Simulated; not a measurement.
Single-point calculation, with input and output: YHSe

System: YHSe (P-6m2, 3 atoms in the cell).
Method: DFT PBE, scalar-relativistic, plane waves, PAW, no spin polarisation.

The structure derives from a Materials Project entry. It belongs to a series of runs on one base structure; here: formal polarisation by the Berry phase. Figures and captions count atoms from 1; the log counts them from 0 in places.

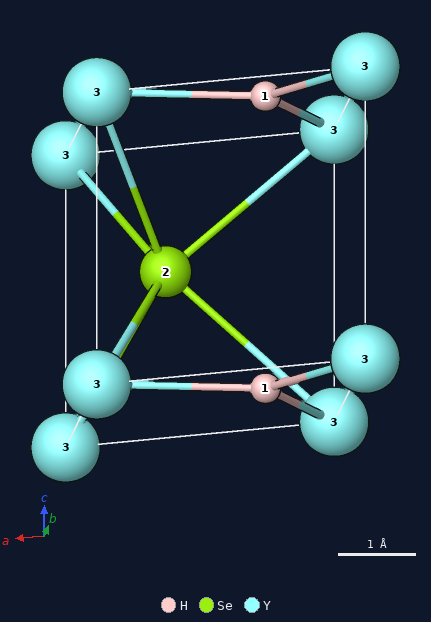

**Figure 1.** The input geometry (ball-and-stick view of the cell of the calculation, seen at an oblique angle; atoms are numbered from 1 in the order of the input). An atom can appear more than once, as a periodic image.

### The input
```yaml
crystal:
  lattice:
    - [3.8442823694, 0.0, 0.0]
    - [-1.9221411847, 3.3292461912, 0.0]
    - [0.0, 0.0, 3.9168938031]
  atoms:
    - { symbol: H, position: [0.3333333333, 0.6666666667, 0.0] }
    - { symbol: Se, position: [0.6666666667, 0.3333333333, 0.5] }
    - { symbol: "Y", position: [0.0, 0.0, 0.0] }
basis:
  ecutwfc: 420
  ecutrho_ratio: 4
kpoints:
  mp_grid: { grid: [10, 10, 10] }
hamiltonian:
  xc: pbe
scf:
  occupations: { method: fixed }
  convergence: { dr2_threshold: 1.0e-11 }
output:
  forces: true
  stress: true
  eigenvalues: true
  polarization: {}
```

Hardware: 4 threads of Intel Xeon @ 2.50GHz (Skylake/Cascade Lake), 189 GiB of memory available, shared host.

Run as:
```bash
dft run input.yaml --threads 4 --pin off --max-ram 9216MiB --backend cpu --events-out ev --progress --plain --runs-dir out
```

### What the program printed
```
Engine: dft, x86_64-unknown-linux-gnu
Pseudopotentials: kind: paw
Pseudopotential: H, paw, valence charge 1, recommended cutoff 420 eV (normal), H.paw
Pseudopotential: Se, paw, valence charge 16, recommended cutoff 420 eV (normal), Se.paw
Pseudopotential: Y, paw, valence charge 11, recommended cutoff 420 eV (normal), Y.paw
Functional definition: PBE
  parameter kappa = 0.804
  parameter beta = 0.06672455060314922
  exchange = pbe_x(kappa = kappa, mu = beta*pi^2/3)
  correlation = pbe_c(beta = beta)
Crystal: 3 atoms, lattice volume = 50.131 Å³
Basis set: ecut = 420 eV, 985 PW (Γ), exchange–correlation on 54×54×54 points (8 copies of the dense FFT grid, shifted against one another)
Bands: 18, of which v1, the nominal top of the filled ones, is band 14 counted from 1 (13 counted from 0)
Symmetry: 12 space group operations
Space group: P-6m2 (ITA 187), of the structure as read, at distance tolerance 3.7e-5 Å
k-points: 84 of 1000 (time reversal used)
Non-local potential: H, projectors of the file, l = 0: 2, l = 1: 1
Non-local potential: Se, projectors of the file, l = 0: 2, l = 1: 2, l = 2: 3, l = 3: 1
Non-local potential: Y, projectors of the file, l = 0: 3, l = 1: 2, l = 2: 2, l = 3: 1
PAW form: soft (Blöchl's): semilocal exchange-correlation on the pseudo side does not see the compensation charge
PAW one-centre angular grid: H, 110 points (default); XC on 64 Gauss nodes
PAW one-centre angular grid: Se, 590 points (default); XC on 64 Gauss nodes
PAW one-centre angular grid: Y, 590 points (default); XC on 64 Gauss nodes
Initial density: superposition of atomic densities (neutral atoms: chi_scale 0, normalization atom), corrected by the library's trained network
Initial wavefunctions: pseudopotential atomic-orbital guess
Functional: x = pbe(κ = 0.804, μ = 0.2195149727645171), c = pbe(β = 0.06672455060314922)
SCF iter   1: F=—  HF=-9337.987853 eV  |F-HF|=—  |Δ(HF+E_count)|=         —  Δρ=3.28e-3  dr2=5.52e-3  ethr=1.77e-3  ⟨swp⟩=4.2  Hψ=5978  notcnv=0  defer=94
preconditioner: auto → none  [insulator: Δε(μ)=1.502 eV  Ē_g=8.619 eV  n_scr=8 (ndim 8)  ℏωp=16.6 eV  f_vac=0.000  ε∞_Penn≈4.7]
SCF iter   2: F=—  HF=-9337.987285 eV  |F-HF|=—  |Δ(HF+E_count)|=   5.67e-4  Δρ=1.38e-3  dr2=5.25e-4  ethr=1.97e-5  ⟨swp⟩=2.1  Hψ=2755  notcnv=0  defer=165
SCF iter   3: F=—  HF=-9337.987577 eV  |F-HF|=—  |Δ(HF+E_count)|=   2.92e-4  Δρ=7.68e-4  dr2=1.09e-4  ethr=1.87e-6  ⟨swp⟩=3.0  Hψ=2859  notcnv=0  defer=165
SCF iter   4: F=—  HF=-9337.987758 eV  |F-HF|=—  |Δ(HF+E_count)|=   1.81e-4  Δρ=3.00e-4  dr2=1.82e-5  ethr=3.88e-7  ⟨swp⟩=2.0  Hψ=1938  notcnv=0  defer=130
SCF iter   5: F=—  HF=-9337.987797 eV  |F-HF|=—  |Δ(HF+E_count)|=   3.83e-5  Δρ=6.07e-5  dr2=7.03e-7  ethr=6.52e-8  ⟨swp⟩=2.8  Hψ=2423  notcnv=0
SCF iter   6: F=—  HF=-9337.987798 eV  |F-HF|=—  |Δ(HF+E_count)|=   1.56e-6  Δρ=7.96e-6  dr2=1.16e-8  ethr=2.51e-9  ⟨swp⟩=2.0  Hψ=2184  notcnv=0
SCF iter   7: F=—  HF=-9337.987798 eV  |F-HF|=—  |Δ(HF+E_count)|=   2.60e-8  Δρ=6.51e-7  dr2=1.63e-10  ethr=4.14e-11  ⟨swp⟩=2.0  Hψ=2332  notcnv=0
SCF iter   8: F=-9337.987798 eV  HF=-9337.987798 eV  |F-HF|=0.00e0  |Δ(HF+E_count)|=  1.16e-10  Δρ=7.94e-8  dr2=1.86e-12  ethr=1.00e-12  ⟨swp⟩=8.0  Hψ=8059  notcnv=0
SCF 1 converged in 8 iterations: F = -9337.987798 eV  dr2 = 1.86e-12
  greatest PAW one-centre occupation: 1.000 electrons in one spin orbital (limit 2), on the Se atom at site 1 (counted from 0), in its partial waves of l = 2
```

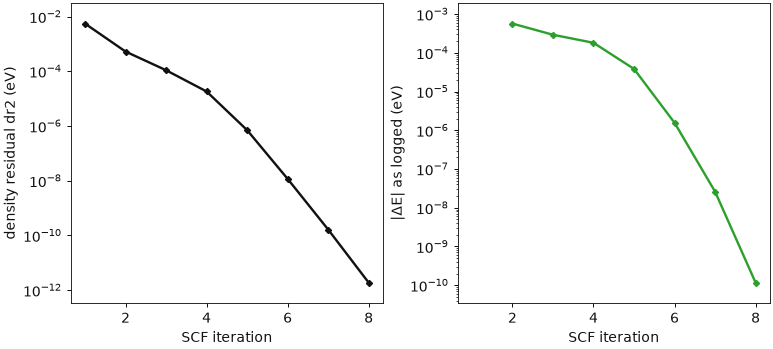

**Figure 2.** Convergence of the self-consistent field: density residual dr2 and size of the energy change against the SCF iteration. The residual falls at every step.

```
NSCF: frozen V_eff on 87 k-points
SCF converged after 8 iterations
Free energy (F): -9337.987798 eV
Harris-Foulkes:  -9337.987798 eV  (|F-HF|=0.00e0)
Internal energy: -9337.987798 eV  (E = F + TS)
E sigma→0 (E₀):  -9337.987798 eV
Fermi energy:    10.322886 eV
--- Per-component energies (eV) ---
  E_band       = -443.380869
  E_kinetic    = 439.633653
  E_local      = -2897.949265  (includes V_loc(G=0)·N_el)
  E_nonlocal   = -545.674398
  E_hartree    = 1353.389483
  E_xc         = -289.057946
  E_vxc        = -312.324091  (∫ρ·V_xc dr)
  E_paw        = -4736.599283  (= ΣΔE_a)
  E_vpaw       = 166.156216  (= ΣTr[D̂ρ^β])
  E_aug_tail   = -0.001944  (compensation charges beyond the density's cutoff)
  E_ewald      = -2661.728098
  E_smearing   = -0.000000  (= −TS)
  E_closure    = -0.000000  (closes the sum)
  Σ components = -9337.987798   (vs F -9337.987798, Δ=0.00e0)
--- Forces (eV/Å), atoms counted from 1 ---
  atom   1  H      0.00000000     0.00000000     0.00000000
  atom   2  Se    -0.00000000     0.00000000     0.00000000
  atom   3  Y     -0.00000000     0.00000000     0.00000000
  max |Σ_I F_I| component: 4.86e-17 eV/Å
--- Stress (GPa, compression-positive) ---
        0.000139       0.000000       0.000000
        0.000000       0.000139       0.000000
        0.000000       0.000000      -0.007229
  P = ⅓ Tr σ = -0.0023 GPa (-0.023 kbar)
--- Band table (eV; the first three rows and the last of 84) ---
  k-point 0: bands = ["-36.5918", "-36.5888", "-36.5888", "-36.5653", "-36.5653", "-31.7422", "-11.7330", "-11.6295", "-11.6295", "-2.7559", "6.8074", "8.7354", "8.8717", "8.8717", "11.8630", "14.2148", "14.2148", "14.4083"]
  k-point 1: bands = ["-36.5917", "-36.5888", "-36.5888", "-36.5653", "-36.5653", "-31.7414", "-11.7533", "-11.6281", "-11.6281", "-2.6870", "6.4183", "8.9086", "8.9086", "9.0217", "12.0277", "13.5791", "13.5791", "14.9154"]
  k-point 2: bands = ["-36.5916", "-36.5889", "-36.5889", "-36.5653", "-36.5653", "-31.7393", "-11.8058", "-11.6243", "-11.6243", "-2.4998", "5.6560", "9.0074", "9.0074", "9.5179", "12.5192", "12.9509", "12.9509", "15.0519"]
  k-point 83: bands = ["-36.5910", "-36.5894", "-36.5891", "-36.5651", "-36.5649", "-31.7106", "-11.8348", "-11.8329", "-11.7755", "-1.7893", "6.5409", "6.7855", "7.3033", "7.9353", "14.5785", "14.6820", "15.5314", "15.9344"]
--- Formal polarisation (Berry phase): one branch of a lattice of values; only differences between neighbouring runs are physical ---
  axis  mesh            electronic          ionic      p = total  spread (rad)  least overlap  resolved gap  δp at fixed H ≤   (phases in cycles; p mod 1; gap in eV; gap and δp judge the states as solved, not the mesh's step, its correction or the SCF's stop)
  b1    10×10×10       -0.66666667    11.00000000    10.33333333      0.708555         0.8822        1.9185           3.3e-6
  b2    10×10×10        0.66666667     6.00000000     6.66666667      0.708555         0.8822        1.9185           3.3e-6
  b3    10×10×10        1.00000000     8.00000000     9.00000000      0.000000         0.9472        1.9185           3.5e-6
  quantum along a1:   0.07668533 e/Å² =   122.863444 µC/cm²
  quantum along a2:   0.07668533 e/Å² =   122.863444 µC/cm²
  quantum along a3:   0.07813378 e/Å² =   125.184109 µC/cm²
  P = (  0.53679731,   0.44274296,   0.70320398) e/Å² = (  860.044109,   709.352425,  1126.656980) µC/cm²  (mod the quanta)
```

### Summary

```tsv
quantity	value
outcome	converged
space group (tolerance 0.01 Å)	P-6m2 (187)
electrons treated	28
free energy	−9337.9878 eV
Fermi energy	10.323 eV
gap on the k-point mesh	1.54 eV
pressure	0.00 GPa
largest force (length of the vector)	under 0.001 eV/Å
wall time	13 s (CPU time 45 s)
peak memory	0.64 GiB
```
